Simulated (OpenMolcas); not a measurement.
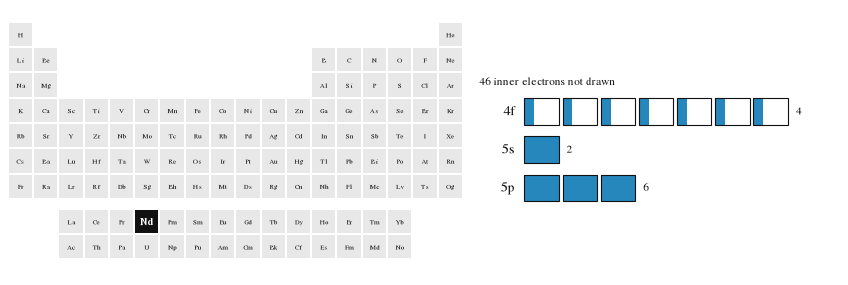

Left, the place of neodymium in the periodic table; right, the outer shells of the leading configuration of the lowest level: a box for each of the 2l + 1 orbitals, shaded by the share of the shell that is filled, with the electron count at the right.

# Multiconfigurational calculation for Nd²⁺ (part 1 of 2)

System: Nd²⁺, among 3 point charges of −1 e at 2.56 Å, trigonal planar (D3h), whose field is part of the energies.
Method: state-averaged CASSCF, active space 4 electrons in the shell 4f, basis ANO-RCC-VDZP, DKH2 scalar Hamiltonian, spin-orbit coupling by RASSI with atomic mean-field integrals (OpenMolcas).

## Input
```
&GATEWAY
Coord
1

Nd 0.0 0.0 0.0
Basis=ANO-RCC-VDZP
Group=NoSym
NoMove
AngMom=0.0 0.0 0.0
AMFI
XField
3 Angstrom 0
2.560000 0.000000 0.000000 -1.000000
-1.280000 2.217025 0.000000 -1.000000
-1.280000 -2.217025 0.000000 -1.000000
&SEWARD
&RASSCF
FileOrb=start.orb
Symmetry=1
Spin=5
nActEl=4 0 0
Inactive=27
Ras2=7
CIRoot=35 35 1
SDav=35
CIMx=300
Iter=120 100
PrWF=0.3
OrbListing=Nothing
MaxOrb=0
>>> COPY $Project.JobIph JOB001
&RASSCF
FileOrb=start.orb
Symmetry=1
Spin=3
nActEl=4 0 0
Inactive=27
Ras2=7
CIRoot=162 162 1
SDav=210
CIMx=300
Iter=120 100
PrWF=0.3
OrbListing=Nothing
MaxOrb=0
CIOnly
>>> COPY $Project.JobIph JOB002
&RASSCF
FileOrb=start.orb
Symmetry=1
Spin=1
nActEl=4 0 0
Inactive=27
Ras2=7
CIRoot=162 162 1
SDav=196
CIMx=300
Iter=120 100
PrWF=0.3
OrbListing=Nothing
MaxOrb=0
CIOnly
>>> COPY $Project.JobIph JOB003
&RASSI
NrOfJobIphs=3 32 106 31
1 2 3 4 5 6 7 8 9 10 11 12 13 14 15 16 17 18 19 20 21 22 23 24 25 26 27
28 29 30 31 32
1 2 3 4 5 6 7 8 9 10 11 12 13 14 15 16 17 18 19 20 21 22 23 24 25 26 27
28 29 30 31 32 33 34 35 36 37 38 39 40 41 42 43 44 45 46 47 48 49 50 51
52 53 54 55 56 57 58 59 60 61 62 63 64 65 66 67 68 69 70 71 72 73 74 75
76 77 78 79 80 81 82 83 84 85 86 87 88 89 90 91 92 93 94 95 96 97 98 99
100 101 102 103 104 105 106
1 2 3 4 5 6 7 8 9 10 11 12 13 14 15 16 17 18 19 20 21 22 23 24 25 26 27
28 29 30 31
IphNames
JOB001
JOB002
JOB003
EJob
SpinOrbit
DIPRint=1.0
SOCoupling=1000.0
Subsets=2
Property=9
'ANGMOM' 1 'ANGMOM' 2 'ANGMOM' 3 'MLTPL  1' 1 'MLTPL  1' 2 'MLTPL  1' 3
'AMFI' 1 'AMFI' 2 'AMFI' 3
SOProperty=3
'ANGMOM' 1 'ANGMOM' 2 'ANGMOM' 3
```

The file start.orb holds starting orbitals from an earlier step. A driver script formed the levels outside the program, from RASSI's spin-orbit matrix and the active-space energies, averaged over the components of each term or state.

Launched with:
```bash
OMP_NUM_THREADS=1 MOLCAS_MEM=2252 MOLCAS_PROJECT=a pymolcas a.inp > a.log  # once for each step of the input, in one work folder
```

## Log (extracts)
```
--- SEWARD ---
Basis set label: ND.ANO-RCC...7S6P4D2F1G.

      Electronic valence basis set:
      ------------------
      Associated Effective Charge  60.000000 au
      Associated Actual Charge     60.000000 au
      Nuclear Model: Point charge

      Shell  nPrim  nBasis  Cartesian Spherical Contaminant
         s      25       7        X
         p      22       6        X
         d      15       4                 X
         f      11       2                 X
         g       4       1                 X
                  Relativistic Douglas-Kroll-Hess integrals:
                    - DKH order of Hamiltonian: 2
                    - DKH order of Properties : 0
                  Atomic mean-field integrals
--- RASSCF ---
Wave function specifications:
      -----------------------------

      Number of closed shell electrons          54
      Number of electrons in active shells       4
      Max number of holes in RAS1 space          0
      Max nr of electrons in RAS3 space          0
      Number of inactive orbitals               27
      Number of active orbitals                  7
      Number of secondary orbitals              34
      Spin quantum number                      2.0
      State symmetry                             1
Orbital specifications:
      -----------------------

      Symmetry species                           1
                                                 a
      Frozen orbitals                            0
      Inactive orbitals                         27
      Active orbitals                            7
      RAS1 orbitals                              0
      RAS2 orbitals                              7
      RAS3 orbitals                              0
      Secondary orbitals                        34
      Deleted orbitals                           0
      Number of basis functions                 68
      Number of CSFs                            35
      Number of root(s) required                35
      Iter CI   SX   CI       RASSCF       Energy    max ROT     max BLB   max BLB  Level Ln srch  Step   QN
          iter iter root      energy       change     param      element    value   shift minimum  type update
 Nr of preliminary CI iterations:   1
      Total energies have been shifted. Add                -9000.00 au
        1   1    8    0  -616.63802081    0.00E+00  -3.48E-02   27  42 1  5.88E-02*  0.82   0.00    SX    NO
        2   1    8    0  -616.64924922   -1.12E-02*  7.33E-03   21  50 1 -2.58E-02*  0.73   0.00    SX    NO
        3   1    8    0  -616.65065368   -1.40E-03*  6.10E-03   26  43 1 -9.55E-03*  0.75   0.00    SX    NO
        4   1    7    0  -616.65094009   -2.86E-04*  4.69E-03   26  43 1 -5.67E-03*  0.74   0.00    SX    NO
        5   1    7    0  -616.65102933   -8.92E-05*  1.01E-02   26  43 1 -3.38E-03*  0.74   1.99    QN   YES
        6   1    7    0  -616.65109912   -6.98E-05*  4.45E-03   24  35 1 -9.49E-04*  0.74   1.19    QN   YES
        7   1    7    0  -616.65111078   -1.17E-05*  5.40E-03   26  43 1  1.02E-03*  0.74   2.23    LS   YES
        8   1    6    0  -616.65111590   -5.12E-06*  1.56E-03   26  43 1  1.71E-03*  0.74   1.02    QN   YES
        9   1    6    0  -616.65112207   -6.17E-06*  1.61E-03   26  43 1  9.47E-04*  0.74   2.03    LS   YES
       10   1    6    0  -616.65112422   -2.15E-06* -6.58E-04   24  35 1  5.05E-04*  0.74   1.01    QN   YES
       11   1    6    0  -616.65112497   -7.53E-07* -8.41E-04   24  35 1  2.40E-04*  0.74   2.28    LS   YES
       12   1    5    0  -616.65112532   -3.47E-07*  2.35E-04   26  55 1  1.23E-04*  0.74   1.00    QN   YES
       13   1    5    0  -616.65112540   -8.48E-08*  3.25E-04   24  35 1 -6.69E-05   0.74   2.38    LS   YES
       14   1    5    0  -616.65112545   -4.28E-08* -1.15E-04   26  38 1 -5.99E-05   0.74   1.00    QN   YES
       15   1    5    0  -616.65112546   -1.70E-08*  1.43E-04   26  38 1 -3.44E-05   0.74   2.07    QN   YES
       16   1    4    0  -616.65112547   -1.09E-08*  6.39E-05   24  35 1  1.35E-05   0.74   1.19    QN   YES
       17   1    4    0  -616.65112548   -1.52E-09   4.99E-05   24  36 1 -7.63E-06   0.74   1.59    QN   YES
      Convergence after 17 iterations
       18   1    4    0  -616.65112548   -6.48E-10   4.99E-05   26  43 1  4.17E-06   0.74   1.59    QN   YES
      Natural orbitals and occupation numbers for root  1
      sym 1:   0.504339   0.999963   0.499993   0.500015   0.500015   0.499993   0.495682
      Natural orbitals and occupation numbers for root  2
      sym 1:   0.500176   1.000000   0.500000   0.500000   0.500000   0.500000   0.499824
      Natural orbitals and occupation numbers for root  3
      sym 1:   0.509416   0.000089   1.000000   0.490584   0.999911   0.509388   0.490612
::    RASSCF root number  1 Total energy:  -9616.71292307
::    RASSCF root number  2 Total energy:  -9616.71292289
::    RASSCF root number  3 Total energy:  -9616.71241672
::    RASSCF root number  4 Total energy:  -9616.71241672
::    RASSCF root number  5 Total energy:  -9616.71199287
::    RASSCF root number  6 Total energy:  -9616.71199287
::    RASSCF root number  7 Total energy:  -9616.71159758
::    RASSCF root number  8 Total energy:  -9616.71152671
::    RASSCF root number  9 Total energy:  -9616.71116495
::    RASSCF root number 10 Total energy:  -9616.71116495
::    RASSCF root number 11 Total energy:  -9616.71088427
::    RASSCF root number 12 Total energy:  -9616.71088427
::    RASSCF root number 13 Total energy:  -9616.71078261
::    RASSCF root number 14 Total energy:  -9616.65210666
::    RASSCF root number 15 Total energy:  -9616.65209052
::    RASSCF root number 16 Total energy:  -9616.65209052
::    RASSCF root number 17 Total energy:  -9616.65176360
::    RASSCF root number 18 Total energy:  -9616.65176360
::    RASSCF root number 19 Total energy:  -9616.65120639
::    RASSCF root number 20 Total energy:  -9616.65009915
::    RASSCF root number 21 Total energy:  -9616.65001849
::    RASSCF root number 22 Total energy:  -9616.61681707
::    RASSCF root number 23 Total energy:  -9616.61660032
::    RASSCF root number 24 Total energy:  -9616.61660032
::    RASSCF root number 25 Total energy:  -9616.61659069
::    RASSCF root number 26 Total energy:  -9616.61659069
::    RASSCF root number 27 Total energy:  -9616.61606474
::    RASSCF root number 28 Total energy:  -9616.61606474
::    RASSCF root number 29 Total energy:  -9616.61574517
::    RASSCF root number 30 Total energy:  -9616.61570764
--- RASSCF ---
Wave function specifications:
      -----------------------------

      Number of closed shell electrons          54
      Number of electrons in active shells       4
      Max number of holes in RAS1 space          0
      Max nr of electrons in RAS3 space          0
      Number of inactive orbitals               27
      Number of active orbitals                  7
      Number of secondary orbitals              34
      Spin quantum number                      1.0
      State symmetry                             1
Orbital specifications:
      -----------------------

      Symmetry species                           1
                                                 a
      Frozen orbitals                            0
      Inactive orbitals                         27
      Active orbitals                            7
      RAS1 orbitals                              0
      RAS2 orbitals                              7
      RAS3 orbitals                              0
      Secondary orbitals                        34
      Deleted orbitals                           0
      Number of basis functions                 68
      Number of CSFs                           210
      Number of root(s) required               162
      Iter CI   SX   CI       RASSCF       Energy    max ROT     max BLB   max BLB  Level Ln srch  Step   QN
          iter iter root      energy       change     param      element    value   shift minimum  type update
 Nr of preliminary CI iterations:   1
        1   1    0    0 -9616.56929609    0.00E+00   0.00E+00   32  57 1 -7.27E-03*  0.00   0.00    SX    NO
      Natural orbitals and occupation numbers for root  1
      sym 1:   0.534878   0.580244   0.592357   0.587742   0.592357   0.587742   0.524681
      Natural orbitals and occupation numbers for root  2
      sym 1:   0.522043   0.564709   0.595778   0.596653   0.595105   0.584423   0.541289
      Natural orbitals and occupation numbers for root  3
      sym 1:   0.541303   0.598337   0.594855   0.566120   0.596021   0.581327   0.522036
::    RASSCF root number  1 Total energy:  -9616.64050807
::    RASSCF root number  2 Total energy:  -9616.64047893
::    RASSCF root number  3 Total energy:  -9616.64047893
::    RASSCF root number  4 Total energy:  -9616.64039776
::    RASSCF root number  5 Total energy:  -9616.64039776
::    RASSCF root number  6 Total energy:  -9616.64031959
::    RASSCF root number  7 Total energy:  -9616.64015257
::    RASSCF root number  8 Total energy:  -9616.64003344
::    RASSCF root number  9 Total energy:  -9616.64003344
::    RASSCF root number 10 Total energy:  -9616.63982842
::    RASSCF root number 11 Total energy:  -9616.63982842
::    RASSCF root number 12 Total energy:  -9616.63959280
::    RASSCF root number 13 Total energy:  -9616.63958914
::    RASSCF root number 14 Total energy:  -9616.63933511
::    RASSCF root number 15 Total energy:  -9616.63933511
::    RASSCF root number 16 Total energy:  -9616.62198287
::    RASSCF root number 17 Total energy:  -9616.62198287
::    RASSCF root number 18 Total energy:  -9616.62111779
::    RASSCF root number 19 Total energy:  -9616.62111779
::    RASSCF root number 20 Total energy:  -9616.62013445
::    RASSCF root number 21 Total energy:  -9616.62010339
::    RASSCF root number 22 Total energy:  -9616.61916096
::    RASSCF root number 23 Total energy:  -9616.61916096
::    RASSCF root number 24 Total energy:  -9616.61846628
::    RASSCF root number 25 Total energy:  -9616.61846628
::    RASSCF root number 26 Total energy:  -9616.61821391
::    RASSCF root number 27 Total energy:  -9616.61389123
::    RASSCF root number 28 Total energy:  -9616.61389123
::    RASSCF root number 29 Total energy:  -9616.61290222
::    RASSCF root number 30 Total energy:  -9616.61282964
--- RASSCF ---
Wave function specifications:
      -----------------------------

      Number of closed shell electrons          54
      Number of electrons in active shells       4
      Max number of holes in RAS1 space          0
      Max nr of electrons in RAS3 space          0
      Number of inactive orbitals               27
      Number of active orbitals                  7
      Number of secondary orbitals              34
      Spin quantum number                      0.0
      State symmetry                             1
Orbital specifications:
      -----------------------

      Symmetry species                           1
                                                 a
      Frozen orbitals                            0
      Inactive orbitals                         27
      Active orbitals                            7
      RAS1 orbitals                              0
      RAS2 orbitals                              7
      RAS3 orbitals                              0
      Secondary orbitals                        34
      Deleted orbitals                           0
      Number of basis functions                 68
      Number of CSFs                           196
      Number of root(s) required               162
      Iter CI   SX   CI       RASSCF       Energy    max ROT     max BLB   max BLB  Level Ln srch  Step   QN
          iter iter root      energy       change     param      element    value   shift minimum  type update
 Nr of preliminary CI iterations:   1
        1   1    0    0 -9616.50851327    0.00E+00   0.00E+00   32  57 1 -1.25E-02*  0.00   0.00    SX    NO
      Natural orbitals and occupation numbers for root  1
      sym 1:   0.391468   0.963748   0.416843   0.697639   0.416843   0.697639   0.415820
      Natural orbitals and occupation numbers for root  2
      sym 1:   0.214790   0.731472   0.371144   0.901739   0.661112   0.639612   0.480131
      Natural orbitals and occupation numbers for root  3
      sym 1:   0.212235   0.900937   0.737594   0.668556   0.446952   0.632970   0.400757
::    RASSCF root number  1 Total energy:  -9616.59793350
::    RASSCF root number  2 Total energy:  -9616.59784473
::    RASSCF root number  3 Total energy:  -9616.59784473
::    RASSCF root number  4 Total energy:  -9616.59758585
::    RASSCF root number  5 Total energy:  -9616.59758585
::    RASSCF root number  6 Total energy:  -9616.59723503
::    RASSCF root number  7 Total energy:  -9616.59709384
::    RASSCF root number  8 Total energy:  -9616.59660905
::    RASSCF root number  9 Total energy:  -9616.59660905
::    RASSCF root number 10 Total energy:  -9616.59594241
::    RASSCF root number 11 Total energy:  -9616.59594241
::    RASSCF root number 12 Total energy:  -9616.59515122
::    RASSCF root number 13 Total energy:  -9616.59514991
::    RASSCF root number 14 Total energy:  -9616.59418944
::    RASSCF root number 15 Total energy:  -9616.59418944
::    RASSCF root number 16 Total energy:  -9616.59294395
::    RASSCF root number 17 Total energy:  -9616.59294395
::    RASSCF root number 18 Total energy:  -9616.58375318
::    RASSCF root number 19 Total energy:  -9616.58375318
::    RASSCF root number 20 Total energy:  -9616.58258362
::    RASSCF root number 21 Total energy:  -9616.58258362
::    RASSCF root number 22 Total energy:  -9616.58234580
::    RASSCF root number 23 Total energy:  -9616.57484784
::    RASSCF root number 24 Total energy:  -9616.57484784
::    RASSCF root number 25 Total energy:  -9616.57385775
::    RASSCF root number 26 Total energy:  -9616.57382297
::    RASSCF root number 27 Total energy:  -9616.57242448
::    RASSCF root number 28 Total energy:  -9616.57242448
::    RASSCF root number 29 Total energy:  -9616.57137220
::    RASSCF root number 30 Total energy:  -9616.57137220
```

(Continued in part 2.) Outcome of the run: converged.

The OpenMolcas run behind this needed 78 s on one thread (processor not recorded).
